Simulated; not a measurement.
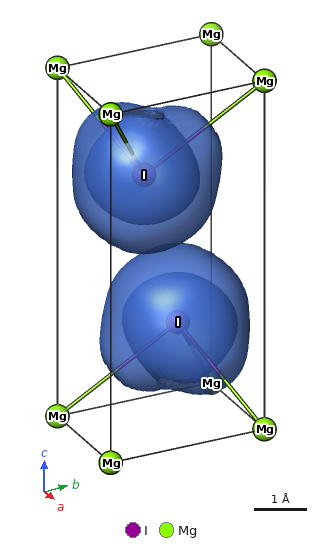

Figure. MgI$_{2}$. Isosurface of the ELF at 0.7 (blue), seen slightly off an axis. Only the valence region is drawn (cores and ρ < 0.01 e/Å³ removed). Sticks mark near contacts.

Space group P-3m1; not relaxed (largest force 0.4 eV/Å).

These are results of Kohn-Sham DFT of a periodic cell, PBEsol, built-in PAW, not measurements.

Core electrons are frozen (PAW), and the valence fields are smoothed inside the atomic spheres.

Describe the localisation domains.

Answer. The surface consists of two regions wrapped around I (the valence shell of each), counted in one cell of 3 atoms. Any copies at cell faces, edges or corners count once. Along the contacts the grid gives the following. Mg–I (2.96 Å): the ELF peaks at about 0.80 in the valence shell of I, 1.4 Å from its nucleus, and falls to about 0.05 next to Mg: an ionic contact with no shared pair.

Does the calculation give a band gap?

Answer. It is gapped, with a Kohn–Sham gap of 3.4 eV on the k-point mesh (the band edges may lie off the mesh, which would make the gap smaller).

The PBEsol single point behind this (3 atoms in its input) needed 14 s of wall time on 2 threads of Intel Xeon at 2.5 GHz (Skylake/Cascade Lake), with a peak memory of 0.42 GiB. The host was shared, so the time is rough. The program was a development build.
